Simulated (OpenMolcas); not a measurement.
# Ir³⁺ among point charges: CASSCF and CASPT2 levels and susceptibility

Aim: the splitting of the states of Ir³⁺ in the field of 5 point charges, its lowest levels with spin-orbit coupling and its magnetic susceptibility.

The numbers are computed with OpenMolcas 26.06 (state-averaged CASSCF and CASPT2, spin-orbit coupling by RASSI with atomic mean-field integrals), except any that are marked as measured or tabulated.

## Step 1: What is computed

```
Species                           : Ir³⁺ (iridium, Z = 77, 74 electrons)
Basis                             : ANO-RCC-VDZP [7s6p4d2f], 59 functions
Scalar Hamiltonian                : DKH2, point nucleus
Inactive shells                   : 1s 2s 2p 3s 3p 3d 4s 4p 4d 4f 5s 5p
Active space                      : 6 electrons in 5 orbitals (5d)
Some configurations of this space : 5d⁶
Orbitals                          : optimised for each spin and parity, averaged over all roots
```

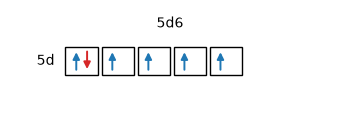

The shells outside the core, filled by Hund's rule for the drawing.

The ion sits among 5 point charges of -1 e arranged as a trigonal bipyramid (D3h), 2.22 Å from the ion, with the axial distance 1.798 Å.

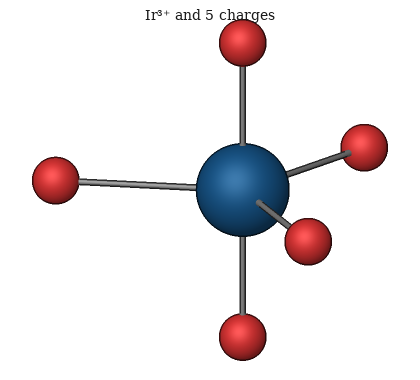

The ion and the point charges (red).

The work runs as a chain of OpenMolcas steps in one folder; each step below is one input file. Labels, J, g values, rates, χT and fits are worked out afterwards by a script from the matrices that RASSI stores.

## Step 2: Basis and integrals

a.inp reads:

```
&GATEWAY
Coord
1

Ir 0.0 0.0 0.0
Basis=ANO-RCC-VDZP
Group=NoSym
NoMove
AngMom=0.0 0.0 0.0
AMFI
XField
5 Angstrom 0
2.220000 0.000000 0.000000 -1.000000
-1.110000 1.922576 0.000000 -1.000000
-1.110000 -1.922576 0.000000 -1.000000
0.000000 0.000000 1.798200 -1.000000
0.000000 0.000000 -1.798200 -1.000000
&SEWARD
```

Started as:

```console
OMP_NUM_THREADS=1 MOLCAS_MEM=1689 MOLCAS_PROJECT=a pymolcas a.inp > a.log
```

The log of the run:

```text
Basis set label: IR.ANO-RCC...7S6P4D2F.

      Electronic valence basis set:
      ------------------
      Associated Effective Charge  77.000000 au
      Associated Actual Charge     77.000000 au
      Nuclear Model: Point charge

      Shell  nPrim  nBasis  Cartesian Spherical Contaminant
         s      24       7        X
         p      21       6        X
         d      15       4                 X
         f      11       2                 X
                  Relativistic Douglas-Kroll-Hess integrals:
                    - DKH order of Hamiltonian: 2
                    - DKH order of Properties : 0
                  Atomic mean-field integrals
```

## Step 3: Reference wave functions, quintets, 5 roots

a.inp reads:

```
&RASSCF
FileOrb=start.orb
Symmetry=1
Spin=5
nActEl=6 0 0
Inactive=34
Ras2=5
CIRoot=5 5 1
SDav=5
CIMx=300
Iter=120 100
PrWF=0.3
OrbListing=Nothing
MaxOrb=0
>>> COPY $Project.JobIph JOB001
```

start.orb holds the contracted functions of the basis, ordered by shell, or the orbitals of the step before.

The log of the run (excerpt; [...] marks lines left out):

```text
[...]
      Number of active orbitals                  5
[...]
      Spin quantum number                      2.0
[...]
      Active orbitals                            5
[...]
      Number of CSFs                             5
      Number of root(s) required                 5
[...]
      Convergence after 11 iterations
[...]
      Natural orbitals and occupation numbers for root  1
      sym 1:   1.000000   1.000000   1.000000   1.000000   2.000000
      Natural orbitals and occupation numbers for root  2
      sym 1:   2.000000   1.000000   1.000000   1.000000   1.000000
      Natural orbitals and occupation numbers for root  3
      sym 1:   1.000000   1.000000   1.000000   2.000000   1.000000
::    RASSCF root number  1 Total energy: -17812.70736498
::    RASSCF root number  2 Total energy: -17812.70736497
::    RASSCF root number  3 Total energy: -17812.69393205
::    RASSCF root number  4 Total energy: -17812.69393204
::    RASSCF root number  5 Total energy: -17812.65917620
```

## Step 4: Reference wave functions, triplets, 45 roots

a.inp reads:

```
&RASSCF
FileOrb=start.orb
Symmetry=1
Spin=3
nActEl=6 0 0
Inactive=34
Ras2=5
CIRoot=45 45 1
SDav=45
CIMx=300
Iter=120 100
PrWF=0.3
OrbListing=Nothing
MaxOrb=0
>>> COPY $Project.JobIph JOB002
```

The log of the run (excerpt; [...] marks lines left out):

```text
[...]
      Number of active orbitals                  5
[...]
      Spin quantum number                      1.0
[...]
      Active orbitals                            5
[...]
      Number of CSFs                            45
      Number of root(s) required                45
[...]
      Convergence after  7 iterations
[...]
      Natural orbitals and occupation numbers for root  1
      sym 1:   1.448088   1.483445   0.136932   1.483446   1.448088
      Natural orbitals and occupation numbers for root  2
      sym 1:   1.448995   1.483347   0.135316   1.483347   1.448995
      Natural orbitals and occupation numbers for root  3
      sym 1:   1.647210   1.647210   0.156135   1.274723   1.274723
::    RASSCF root number  1 Total energy: -17812.64785892
::    RASSCF root number  2 Total energy: -17812.64777663
::    RASSCF root number  3 Total energy: -17812.64473853
[...]
::    RASSCF root number 27 Total energy: -17812.57818024
::    RASSCF root number 28 Total energy: -17812.57818024
::    RASSCF root number 29 Total energy: -17812.57162018
::    RASSCF root number 30 Total energy: -17812.57162018
```

## Step 5: CASSCF: singlets, 50 roots

a.inp reads:

```
&RASSCF
FileOrb=start.orb
Symmetry=1
Spin=1
nActEl=6 0 0
Inactive=34
Ras2=5
CIRoot=50 50 1
SDav=50
CIMx=300
Iter=120 100
PrWF=0.3
OrbListing=Nothing
MaxOrb=0
>>> COPY $Project.JobIph JOB003
```

The log of the run (excerpt; [...] marks lines left out):

```text
[...]
      Number of active orbitals                  5
[...]
      Spin quantum number                      0.0
[...]
      Active orbitals                            5
[...]
      Number of CSFs                            50
      Number of root(s) required                50
[...]
      Convergence after  7 iterations
[...]
      Natural orbitals and occupation numbers for root  1
      sym 1:   1.579470   1.579470   1.322213   0.196632   1.322214
      Natural orbitals and occupation numbers for root  2
      sym 1:   1.421591   1.468556   1.396947   0.284931   1.427974
      Natural orbitals and occupation numbers for root  3
      sym 1:   1.396947   1.468556   1.425842   0.284923   1.423732
::    RASSCF root number  1 Total energy: -17812.60602702
::    RASSCF root number  2 Total energy: -17812.60137328
::    RASSCF root number  3 Total energy: -17812.60137328
[...]
::    RASSCF root number 27 Total energy: -17812.54092109
::    RASSCF root number 28 Total energy: -17812.52331733
::    RASSCF root number 29 Total energy: -17812.52226182
::    RASSCF root number 30 Total energy: -17812.51751406
```

(Continued in part 2 of 2.)

Timing: of two timed runs behind this, the shorter needed 20 s of wall time and the longer 24 s, on one thread (processor not recorded).
